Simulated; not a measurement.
# GaP (F-43m): dielectric-dependent hybrid calculation, by script

Wanted for GaP (F-43m): a dielectric-dependent hybrid calculation.

Program: an electronic-structure code, driven from Python. The levels of theory stand in the script. These are calculated values, not measurements.

### 1 The system

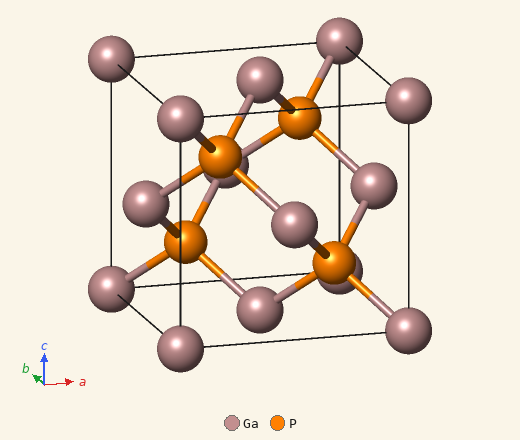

The starting structure, viewed slightly off an axis; gallium pink, phosphorus orange. The cell is the conventional one. Atoms on cell faces are repeated.

No structure file is read: the coordinates are typed or built in the script.

### 2 The code

gap.py

```python
"""A hybrid whose exact exchange is one over the dielectric constant of GaP."""

import dft as az
import numpy as np


def count_gap(report):
    # lowest empty less highest filled band, counting bands; zero where they overlap
    return max(report.get("gap_by_band_count_ev") or 0.0, 0.0)

gap = (
    az.Lattice.from_parameters(3.854086, 3.854086, 3.854086, alpha=60.0, beta=60.0, gamma=60.0)
    .atom("Ga", (0.0, 0.0, 0.0))
    .atom("P", (0.25, 0.25, 0.25))
)

job = (
    gap.calculation()
    .kpoints(4, 4, 4)
    .basis(550)  # a bare number is in eV
    .occupations("fixed")
    .band_table()
)
semilocal = job.functional("pbesol").run().report
hybrid = job.functional(exchange="pbesol", correlation="pbesol", exact_fraction="inverse_dielectric").run().report
alpha = hybrid["hybrid"]["exact_exchange_fraction"]
print(f"fraction of exact exchange {alpha:.4f}, so eps_inf = {1 / alpha:.2f}")
print(f"gap by band count: {count_gap(semilocal):.3f} eV semilocal, {count_gap(hybrid):.3f} eV hybrid")
```

### 3 The input behind the calls

The engine receives this input (first run):

```yaml
crystal:
  lattice:
    a: 3.854086
    b: 3.854086
    c: 3.854086
    alpha: 60.0
    beta: 60.0
    gamma: 60.0
  atoms:
    - { symbol: Ga, position: [0.0, 0.0, 0.0] }
    - { symbol: P, position: [0.25, 0.25, 0.25] }
basis:
  ecutwfc: 550.0
kpoints:
  mp_grid:
    grid: [4, 4, 4]
hamiltonian:
  xc: pbesol
scf:
  occupations:
    method: fixed
output:
  eigenvalues: true
```

### 4 Launch

Command:

```
> python gap.py
```

What it wrote:

```text
fraction of exact exchange 0.0936, so eps_inf = 10.68
gap by band count: 1.483 eV semilocal, 1.996 eV hybrid
```

It took 26 s on 1 thread of Intel Xeon at 2.80GHz (Skylake/Cascade Lake), shared host; peak memory 0.95 GiB.

### 5 What changed from run to run

The engine's inputs for the other runs:

Run 2, against run 1:

```diff
@@ -18 +18,5 @@
-  xc: pbesol
+  xc:
+    exchange: pbesol
+    correlation: pbesol
+    exx:
+      coeff: inverse_dielectric
```

### 6 Run by run

The 2 runs, in the order started:

| run | functional | hamiltonian.xc.exchange | hamiltonian.xc.correlation | energy (eV/atom) | gap on the mesh (eV) | SCF cycles | CPU time (s) |
| --- | --- | --- | --- | --- | --- | --- | --- |
| 1 | pbesol | not set | not set | -2241.9541 | 1.48 | 6 | 0.76 |
| 2 | not set | pbesol | pbesol | -2245.1698 | 2.00 | 10 | 23 |

Totals hang on method, basis and potentials, so only like runs compare.

### 7 Summary of results

| quantity | value |
| --- | --- |
| runs compared | 2 |
| gap on the mesh | 1.48 (pbesol) to 2.00 eV (the functional composed in the script) |

What this shows: The fraction is 0.0936, one over a mean dielectric constant (a third of the trace) of 10.68. It opens the gap from 1.483 to 1.996 eV, by 0.51 eV. What to keep in mind:
- Energy and stress may still move on a finer k-point mesh.
- Levels are Kohn-Sham eigenvalues on this mesh, without spin-orbit coupling.
- The gaps are those of a coarse mesh; the run finds the dielectric constant of the semilocal functional on meshes of its own.
